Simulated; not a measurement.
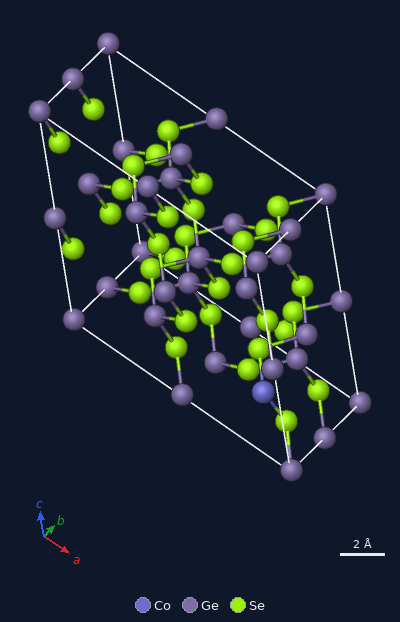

*The input geometry (ball-and-stick view of the cell of the calculation, seen slightly off an axis).*

**Geometry relaxation, with input and output: CoGe15Se32 (part 1 of 4)**

System: CoGe15Se32 (defect cell, 48 atoms in the cell).
Method: DFT PBE, scalar-relativistic, plane waves, PAW, spin-polarised.

The structure derives from a Materials Project entry. It belongs to a series of runs on one base structure; here: Co on a Ge site (a), charge +0, atoms relaxed at the host's cell, started again with a moment of 1 μB.

### The input
```yaml
crystal:
  lattice:
    - [12.084847946, 0.0, 0.0]
    - [0.0, -12.084847946, 0.0]
    - [-6.042423973, 6.042423973, -9.7028459237]
  atoms:
    - { symbol: Co, position: [0.875, 0.125, 0.25], spin: 1.0 }
    - { symbol: Ge, position: [0.8778774006, 0.1231430673, 0.7500002415] }
    - { symbol: Ge, position: [0.3773796984, 0.1273796984, 0.2547593968] }
    - { symbol: Ge, position: [0.3731428258, 0.1221225994, 0.7499997585] }
    - { symbol: Ge, position: [0.8726203016, 0.6226203016, 0.2452406032] }
    - { symbol: Ge, position: [0.8768569327, 0.6278771591, 0.7499997585] }
    - { symbol: Ge, position: [0.375, 0.625, 0.25] }
    - { symbol: Ge, position: [0.3721228409, 0.6268571742, 0.7500002415] }
    - { symbol: Ge, position: [-0.0049240999, 0.4968740105, 0.4922225579] }
    - { symbol: Ge, position: [-0.0003962165, 0.5000475296, -0.0021723984] }
    - { symbol: Ge, position: [0.4999524704, 0.5017761819, 0.5021723984] }
    - { symbol: Ge, position: [0.4982238181, 0.4977800719, -0.0021723984] }
    - { symbol: Ge, position: [-0.0028533422, 0.9953485474, 0.4922225579] }
    - { symbol: Ge, position: [0.0046514526, 1.0049240999, 1.0077774421] }
    - { symbol: Ge, position: [0.5022199281, 1.0003962165, 0.5021723984] }
    - { symbol: Ge, position: [0.5031259895, 1.0028533422, 0.0077774421] }
    - { symbol: Se, position: [0.9462767371, 0.1834038226, 0.142638915] }
    - { symbol: Se, position: [0.9359872942, 0.175627249, 0.620750453] }
    - { symbol: Se, position: [0.4382380922, 0.1830464609, 0.1293262902] }
    - { symbol: Se, position: [0.4362743715, 0.1781556596, 0.6258066965] }
    - { symbol: Se, position: [0.9329340567, 0.6785114712, 0.1193853965] }
    - { symbol: Se, position: [0.9385507735, 0.6803922622, 0.6231347751] }
    - { symbol: Se, position: [0.4384318638, 0.6789535478, 0.1250952765] }
    - { symbol: Se, position: [0.438548358, 0.6825269464, 0.6275189777] }
    - { symbol: Se, position: [0.8218443404, 0.310467675, 0.8741933035] }
    - { symbol: Se, position: [0.8165961774, 0.303637822, 0.357361085] }
    - { symbol: Se, position: [0.3174730536, 0.3110293803, 0.8724810223] }
    - { symbol: Se, position: [0.3214885288, 0.3135486602, 0.3806146035] }
    - { symbol: Se, position: [0.824372751, 0.8152368412, 0.879249547] }
    - { symbol: Se, position: [0.8169535391, 0.808911802, 0.3706737098] }
    - { symbol: Se, position: [0.3196077378, 0.8154159984, 0.8768652249] }
    - { symbol: Se, position: [0.3210464522, 0.8133365872, 0.3749047235] }
    - { symbol: Se, position: [0.0407649076, 0.0537232629, 0.357361085] }
    - { symbol: Se, position: [0.0572574872, 0.0614492265, 0.8768652249] }
    - { symbol: Se, position: [0.5591260747, 0.0670659433, 0.3806146035] }
    - { symbol: Se, position: [0.554876796, 0.0640127058, 0.879249547] }
    - { symbol: Se, position: [0.0537201707, 0.5617619078, 0.3706737098] }
    - { symbol: Se, position: [0.0550079687, 0.561451642, 0.8724810223] }
    - { symbol: Se, position: [0.5538582713, 0.5615681362, 0.3749047235] }
    - { symbol: Se, position: [0.5523489631, 0.5637256285, 0.8741933035] }
    - { symbol: Se, position: [0.1847631588, 0.445123204, 0.620750453] }
    - { symbol: Se, position: [0.1866634128, 0.4461417287, 0.1250952765] }
    - { symbol: Se, position: [0.689532325, 0.4476510369, 0.6258066965] }
    - { symbol: Se, position: [0.6864513398, 0.4408739253, 0.1193853965] }
    - { symbol: Se, position: [0.1845840016, 0.9427425128, 0.6231347751] }
    - { symbol: Se, position: [0.191088198, 0.9462798293, 0.1293262902] }
    - { symbol: Se, position: [0.6889706197, 0.9449920313, 0.6275189777] }
    - { symbol: Se, position: [0.696362178, 0.9592350924, 0.142638915] }
  host:
    lattice:
      - [-3.0212119865, 3.0212119865, 4.8514229619]
      - [3.0212119865, -3.0212119865, 4.8514229619]
      - [3.0212119865, 3.0212119865, -4.8514229619]
    atoms:
      - { symbol: Ge, position: [0.75, 0.25, 0.5] }
      - { symbol: Ge, position: [0.0, 0.0, 0.0] }
      - { symbol: Se, position: [0.6400250777, 0.625, 0.5150250777] }
      - { symbol: Se, position: [0.375, 0.8900250777, 0.0150250777] }
      - { symbol: Se, position: [0.875, 0.3599749223, 0.9849749223] }
      - { symbol: Se, position: [0.1099749223, 0.125, 0.4849749223] }
basis:
  ecutwfc: 420
  xc_grid: 2
kpoints:
  mp_grid: { grid: [2, 2, 2], shift: [0.0, 0.0, 0.0] }
hamiltonian:
  xc: pbe
scf:
  occupations: { method: gaussian, width: 0.01 }
output:
  forces: true
  stress: false
  eigenvalues: true
  populations: true
  charged_corrections:
    defect_position: [0.875, 0.125, 0.25]
    epsilon: [[10.0545, 0.0, 0.0], [0.0, 10.0545, 0.0], [0.0, 0.0, 11.2874]]
  write_density: true
  write_potential: true
  elf: true
  volumetric_format: npy
magnetization:
  spin_polarized: true
relax:
  adjacent_minimum: "off"
  f_tol: 0.025
  max_steps: 45
```

Launched with:
```bash
dft run input.yaml --threads 4 --pin off --max-ram 10240MiB --backend cpu --events-out ev --progress --plain --runs-dir out
```

### Output
```
Engine: dft, x86_64-unknown-linux-gnu
Pseudopotentials: kind: paw
Pseudopotential: Co, paw, valence charge 17, recommended cutoff 420 eV (normal), Co.paw
Pseudopotential: Ge, paw, valence charge 14, recommended cutoff 420 eV (normal), Ge.paw
Pseudopotential: Se, paw, valence charge 16, recommended cutoff 420 eV (normal), Se.paw
Functional definition: PBE
  parameter kappa = 0.804
  parameter beta = 0.06672455060314922
  exchange = pbe_x(kappa = kappa, mu = beta*pi^2/3)
  correlation = pbe_c(beta = beta)
Crystal: 48 atoms, lattice volume = 1417.038 Å³
Basis set: ecut = 420 eV, 27673 PW (Γ), exchange–correlation on 162×162×180 points (8 copies of the dense FFT grid, shifted against one another)
Bands: 444, of which v1, the nominal top of the filled ones, is band 370 counted from 1 (369 counted from 0)
Symmetry: 4 space group operations
Space group: I-4 (ITA 82), of the structure as read, at distance tolerance 1.1e-4 Å
Magnetic group: BNS 82.39 (UNI 699), of the structure as read, at distance tolerance 1.1e-4 Å
k-points: 4 of 8
Non-local potential: Co, projectors of the file, l = 0: 3, l = 1: 2, l = 2: 3, l = 3: 1
Non-local potential: Ge, projectors of the file, l = 0: 2, l = 1: 2, l = 2: 3, l = 3: 1
Non-local potential: Se, projectors of the file, l = 0: 2, l = 1: 2, l = 2: 3, l = 3: 1
PAW form: soft (Blöchl's): semilocal exchange-correlation on the pseudo side does not see the compensation charge
PAW one-centre angular grid: Co, 590 points (default); XC on 64 Gauss nodes
PAW one-centre angular grid: Ge, 590 points (default); XC on 64 Gauss nodes
PAW one-centre angular grid: Se, 590 points (default); XC on 64 Gauss nodes
Initial density: superposition of atomic densities (chi_scale 0.1, normalization cell, long waves kept (reshape's long-wave potential 0.23 eV rms))
Starting moments: Σ|m| = 1 μB on 1 of 48 sites
Initial wavefunctions: pseudopotential atomic-orbital guess
Functional: x = pbe(κ = 0.804, μ = 0.2195149727645171), c = pbe(β = 0.06672455060314922)
SCF iter   1: F=—  HF=-244574.523911 eV  |F-HF|=—  |Δ(HF+E_count)|=         —  Δρ=2.94e-2 (↑2.94e-2 ↓2.73e-2)  dr2=7.40e1  dr2_m=7.88e-2  M=1.374 μB ∫|m|=2.209 μB  β_m=0.30  ethr=3.10e-3  ⟨swp⟩=5.9  Hψ=12686  notcnv=0  defer=41
Mixer restart at iter 1: flushing history
preconditioner: auto → Kerker (q_TF=auto, 2.448 Å⁻¹)  [metal: Δε(μ)=0.006 eV  Ē_g=9.844 eV  σ=0.010 eV  W_gap=0.33  n_scr=346 (ndim 8)  ℏωp=15.9 eV  f_vac=0.131  D(μ)=39.23/eV (n_scr^D=274)]
spin=Collinear: Kerker preconditioning applied to the charge; magnetization (m = ρ↑ − ρ↓) channel mixes plain (no charge-response kernel on spin).
SCF iter   2: F=—  HF=-244575.740696 eV  |F-HF|=—  |Δ(HF+E_count)|=    1.22e0  Δρ=1.27e-2 (↑1.27e-2 ↓1.26e-2)  dr2=1.99e1  dr2_m=6.50e-2  M=1.567 μB ∫|m|=1.873 μB  β_m=0.36  ethr=3.10e-3  ⟨swp⟩=3.2  Hψ=7138  notcnv=0  defer=500
preconditioner: auto → Resta (q_TF=auto, 2.448 Å⁻¹)  ε∞=3.6  [insulator: Δε(μ)=0.011 eV  Ē_g=9.811 eV  σ=0.010 eV  W_gap=0.50  n_scr=346 (ndim 8)  ℏωp=15.9 eV  f_vac=0.135  D(μ)=45.76/eV (n_scr^D=338)  ε∞_Penn≈3.6]
spin=Collinear: Resta preconditioning applied to the charge; magnetization (m = ρ↑ − ρ↓) channel mixes plain (no charge-response kernel on spin).
SCF iter   3: F=—  HF=-244572.936249 eV  |F-HF|=—  |Δ(HF+E_count)|=    2.80e0  Δρ=7.58e-3 (↑7.58e-3 ↓7.45e-3)  dr2=5.70e0  dr2_m=2.21e-2  M=1.643 μB ∫|m|=1.821 μB  β_m=0.47  ethr=2.69e-3  ⟨swp⟩=2.0  Hψ=4660  notcnv=0  defer=540
SCF iter   4: F=—  HF=-244572.027167 eV  |F-HF|=—  |Δ(HF+E_count)|=   9.09e-1  Δρ=4.80e-3 (↑3.84e-3 ↓4.80e-3)  dr2=6.87e-1  dr2_m=6.03e-3  M=1.670 μB ∫|m|=1.821 μB  β_m=0.56  ethr=7.71e-4  ⟨swp⟩=3.0  Hψ=4651  notcnv=0  defer=537
SCF iter   5: F=—  HF=-244572.222114 eV  |F-HF|=—  |Δ(HF+E_count)|=   1.95e-1  Δρ=4.85e-3 (↑1.93e-3 ↓4.85e-3)  dr2=6.22e-1  dr2_m=3.64e-2  M=1.949 μB ∫|m|=2.042 μB  β_m=0.77  ethr=9.30e-5  ⟨swp⟩=3.0  Hψ=6928  notcnv=0  defer=540
SCF iter   6: F=—  HF=-244572.332094 eV  |F-HF|=—  |Δ(HF+E_count)|=   1.10e-1  Δρ=3.47e-3 (↑3.29e-3 ↓3.47e-3)  dr2=4.30e-2  dr2_m=1.37e-1  M=2.690 μB ∫|m|=2.762 μB  β_m=0.89  ethr=8.41e-5  ⟨swp⟩=3.0  Hψ=6651  notcnv=0  defer=540
SCF iter   7: F=—  HF=-244572.437502 eV  |F-HF|=—  |Δ(HF+E_count)|=         —  Δρ=5.13e-3 (↑3.89e-3 ↓5.13e-3)  dr2=5.61e-2  dr2_m=2.54e-1  M=3.000 μB ∫|m|=3.101 μB  β_m=0.89  ethr=5.82e-6  ⟨swp⟩=3.2  Hψ=7085  notcnv=0  defer=537
SCF iter   8: F=—  HF=-244572.432791 eV  |F-HF|=—  |Δ(HF+E_count)|=   4.71e-3  Δρ=1.51e-3 (↑3.66e-4 ↓1.51e-3)  dr2=2.48e-2  dr2_m=1.03e-2  M=3.000 μB ∫|m|=3.134 μB  β_m=0.94  ethr=5.82e-6  ⟨swp⟩=3.0  Hψ=6587  notcnv=0  defer=537
SCF iter   9: F=—  HF=-244572.436189 eV  |F-HF|=—  |Δ(HF+E_count)|=   3.40e-3  Δρ=5.58e-4 (↑5.58e-4 ↓4.14e-4)  dr2=3.50e-3  dr2_m=2.55e-3  M=3.000 μB ∫|m|=3.151 μB  β_m=0.81  ethr=3.35e-6  ⟨swp⟩=2.5  Hψ=6571  notcnv=0  defer=537
SCF iter  10: F=—  HF=-244572.435476 eV  |F-HF|=—  |Δ(HF+E_count)|=   7.13e-4  Δρ=3.42e-4 (↑2.79e-4 ↓3.42e-4)  dr2=2.27e-4  dr2_m=1.16e-3  M=3.000 μB ∫|m|=3.149 μB  β_m=0.90  ethr=4.73e-7  ⟨swp⟩=2.0  Hψ=6615  notcnv=0  defer=537
SCF iter  11: F=—  HF=-244572.435532 eV  |F-HF|=—  |Δ(HF+E_count)|=   5.60e-5  Δρ=2.39e-4 (↑2.39e-4 ↓2.04e-4)  dr2=7.87e-5  dr2_m=6.05e-4  M=3.000 μB ∫|m|=3.143 μB  β_m=0.81  ethr=3.07e-8  ⟨swp⟩=2.5  Hψ=6530  notcnv=0  defer=537
SCF iter  12: F=—  HF=-244572.435526 eV  |F-HF|=—  |Δ(HF+E_count)|=   6.22e-6  Δρ=1.28e-4 (↑7.96e-5 ↓1.28e-4)  dr2=3.21e-5  dr2_m=1.34e-4  M=3.000 μB ∫|m|=3.145 μB  β_m=0.68  ethr=1.07e-8  ⟨swp⟩=2.0  Hψ=6591  notcnv=0  defer=537
SCF iter  13: F=—  HF=-244572.435525 eV  |F-HF|=—  |Δ(HF+E_count)|=   1.25e-6  Δρ=2.44e-5 (↑2.44e-5 ↓2.24e-5)  dr2=1.18e-6  dr2_m=6.79e-6  M=3.000 μB ∫|m|=3.146 μB  β_m=0.71  ethr=4.35e-9  ⟨swp⟩=2.0  Hψ=6508  notcnv=0  defer=537
SCF iter  14: F=-244572.435524 eV  HF=-244572.435525 eV  |F-HF|=1.09e-6  |Δ(HF+E_count)|=   5.89e-7  Δρ=1.00e-5 (↑2.41e-6 ↓1.00e-5)  dr2=1.61e-6  dr2_m=3.07e-7  M=3.000 μB ∫|m|=3.146 μB  ethr=1.60e-10  ⟨swp⟩=14.4  Hψ=29704  notcnv=0
SCF 1 converged in 14 iterations: F = -244572.435524 eV  dr2 = 1.61e-6
  greatest PAW one-centre occupation: 1.002 electrons in one spin orbital (limit 2), on the Co atom at site 0 (counted from 0), in its partial waves of l = 1
relax step   1: F+E_penalty+E_count = -244572.43552425 eV  Δ(F+E_penalty+E_count) = +0.000e0 eV  max|allowed force component| = 4.446e-3 eV/Å  Δτ_max = 0.0000 Å  (14 SCF iters, dr2 threshold 1.56e-5 eV, accepted)
Initial density: handed on by an earlier stage of this run
Starting moments: Σ|m| = 1 μB on 1 of 48 sites; this step starts from the density that it was given
Initial wavefunctions: those handed on with the density
iter 1 solved again at ethr=3.35e-11 eV; its pass at ethr=3.10e-3 eV (dr2=2.48e-7 eV) is discarded
SCF iter   1: F=—  HF=-244572.435525 eV  |F-HF|=—  |Δ(HF+E_count)|=         —  Δρ=3.72e-6 (↑2.29e-6 ↓3.72e-6)  dr2=2.48e-7  dr2_m=8.11e-8  M=3.000 μB ∫|m|=3.146 μB  β_m=0.65  ethr=3.35e-11  ⟨swp⟩=1.0  Hψ=9864  notcnv=0
preconditioner: auto → Resta (q_TF=auto, 2.448 Å⁻¹)  ε∞=3.7  [insulator: Δε(μ)=0.259 eV  Ē_g=9.687 eV  σ=0.010 eV  W_gap=1.00  n_scr=346 (ndim 8)  ℏωp=15.9 eV  f_vac=0.172  D(μ)=0.00/eV (n_scr^D=0)  ε∞_Penn≈3.7]
spin=Collinear: Resta preconditioning applied to the charge; magnetization (m = ρ↑ − ρ↓) channel mixes plain (no charge-response kernel on spin).
SCF iter   2: F=—  HF=-244572.435525 eV  |F-HF|=—  |Δ(HF+E_count)|=   1.75e-7  Δρ=2.49e-6 (↑2.49e-6 ↓1.10e-6)  dr2=8.40e-8  dr2_m=2.80e-8  M=3.000 μB ∫|m|=3.146 μB  β_m=0.58  ethr=3.35e-11  ⟨swp⟩=2.0  Hψ=6508  notcnv=0
SCF iter   3: F=—  HF=-244572.435526 eV  |F-HF|=—  |Δ(HF+E_count)|=   5.29e-8  Δρ=1.21e-6 (↑5.79e-7 ↓1.21e-6)  dr2=3.89e-8  dr2_m=3.76e-9  M=3.000 μB ∫|m|=3.146 μB  β_m=0.64  ethr=1.14e-11  ⟨swp⟩=2.0  Hψ=6508  notcnv=0
SCF iter   4: F=-244572.435526 eV  HF=-244572.435526 eV  |F-HF|=5.47e-9  |Δ(HF+E_count)|=   5.37e-8  Δρ=7.58e-7 (↑4.87e-7 ↓7.58e-7)  dr2=1.82e-8  dr2_m=4.29e-10  M=3.000 μB ∫|m|=3.146 μB  ethr=5.27e-12  ⟨swp⟩=5.4  Hψ=19804  notcnv=0
SCF 2 converged in 4 iterations: F = -244572.435526 eV  dr2 = 1.82e-8
  greatest PAW one-centre occupation: 1.001 electrons in one spin orbital (limit 2), on the Co atom at site 0 (counted from 0), in its partial waves of l = 1
relax step   2: F+E_penalty+E_count = -244572.43552555 eV  Δ(F+E_penalty+E_count) = -1.307e-6 eV  max|allowed force component| = 4.454e-3 eV/Å  Δτ_max = 0.0000 Å  (4 SCF iters, accepted)
```

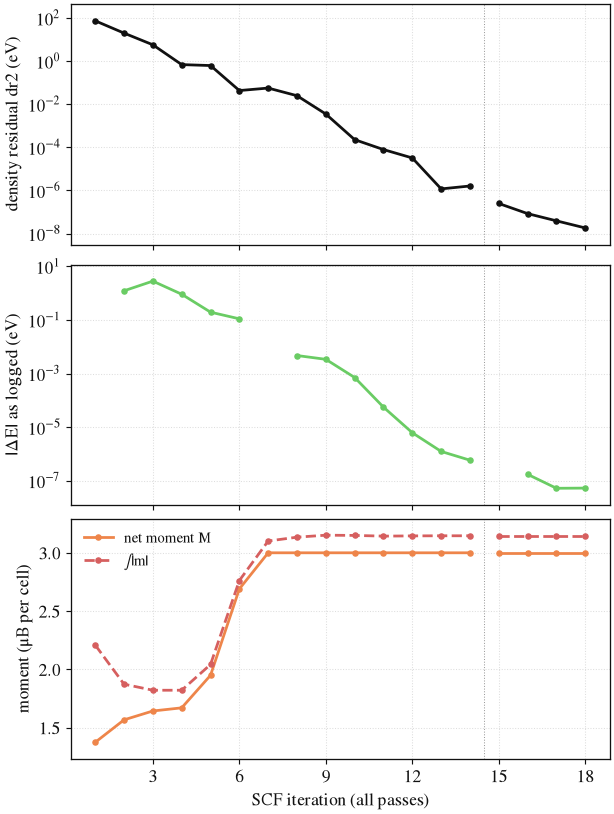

*Convergence of the self-consistent field: density residual dr2, size of the energy change and magnetic moment against the SCF iteration. The dotted lines part the SCF passes of the relaxation: geometry steps, rejected trials and re-solves on a re-selected basis.*

The passes take 14 and 4 iterations. The net moment goes from 1.4 to 3.0 μB per cell.

```
SCF converged after 4 iterations
Magnetization: 3.0000 μB (371.0000 up, 368.0000 down)
Absolute magnetization: 3.1064 μB (∫|ρ↑−ρ↓|, with the PAW one-centre terms)
Spin contamination: 0.0664 ħ² per cell (⟨S²⟩ above its minimum at these occupations)
Per-site moments (μB) at R_I (Å): [(1.6110597809406262, 0.9406680511338066), (0.0009883301149233416, 0.9904444925567409), (-0.00043397139979958624, 0.9898427952948382), (0.0009883301149233477, 0.9904444925567409), (-0.00043397139979886075, 0.9898427952948385), (0.0009883301149234331, 0.9904444925567402), (0.00022342622230920976, 0.9901757346287459), (0.0009883301149235734, 0.9904444925567407), (4.094117103135287e-5, 0.99169932388842), (0.0007164086231662318, 0.9903212674915356), (0.0007164086231662438, 0.9903212674915354), (0.0007164086231662252, 0.9903212674915357), (4.094117103131842e-5, 0.9916993238884191), (4.094117103130644e-5, 0.9916993238884192), (0.0007164086231661026, 0.9903212674915357), (4.0941171031146534e-5, 0.9916993238884197), (0.12311908787053022, 0.9406680511338067), (0.0035055460694339386, 0.9913429887256189), (0.013330968542037067, 0.9898427952948382), (0.003212489723573536, 0.9917458042528664), (0.005158840099134981, 0.9909635134215189), (0.0012130494419327986, 0.9904444925567402), (0.000964349700994041, 0.9901757346287459), (0.0015578557502427667, 0.9903212674915354), (0.003212489723573764, 0.9917458042528662), (0.12311908787053033, 0.9406680511338069), (0.001557855750242711, 0.9903212674915357), (0.0051588400991350244, 0.9909635134215199), (0.0035055460694339087, 0.9913429887256178), (0.013330968542037407, 0.9898427952948385), (0.0012130494419330747, 0.9904444925567407), (0.0009643497009939726, 0.9901757346287468), (0.1231190878705306, 0.9406680511338066), (0.001213049441933012, 0.9904444925567409), (0.005158840099135015, 0.9909635134215191), (0.003505546069433769, 0.9913429887256175), (0.013330968542037401, 0.9898427952948385), (0.001557855750243138, 0.9903212674915356), (0.0009643497009941762, 0.990175734628746), (0.003212489723574026, 0.9917458042528665), (0.0035055460694339608, 0.9913429887256175), (0.0009643497009940801, 0.9901757346287464), (0.0032124897235739506, 0.9917458042528671), (0.005158840099135227, 0.9909635134215194), (0.001213049441933165, 0.9904444925567409), (0.013330968542037403, 0.9898427952948384), (0.0015578557502429018, 0.9903212674915357), (0.1231190878705303, 0.9406680511338066)]
Free energy (F): -244572.435526 eV
Harris-Foulkes:  -244572.435526 eV  (|F-HF|=5.47e-9)
Internal energy: -244572.435526 eV  (E = F + TS)
E sigma→0 (E₀):  -244572.435526 eV
Fermi energy:    5.201679 eV
--- Per-component energies (eV) ---
  E_band       = -16978.161518
  E_kinetic    = 5865.753374
  E_local      = -136260.804926  (includes V_loc(G=0)·N_el)
  E_nonlocal   = -12308.984629
  E_hartree    = 64102.530998
  E_xc         = -4598.031360
  E_vxc        = -4275.401723  (∫ρ·V_xc dr)
  E_paw        = -92991.327237  (= ΣΔE_a)
  E_vpaw       = 1796.240771  (= ΣTr[D̂ρ^β])
  E_aug_tail   = -0.013801  (compensation charges beyond the density's cutoff)
  E_ewald      = -68381.557945
  E_smearing   = -0.000000  (= −TS)
  E_closure    = -0.000000  (closes the sum)
  Σ components = -244572.435526   (vs F -244572.435526, Δ=0.00e0)
```

Time and hardware: the PBE relaxation behind this (48 atoms in its input) took 2 min on 4 threads of AMD EPYC 9R45 (Zen 5), with a peak memory of 7.3 GiB. The machine was shared, and the program was a development build.
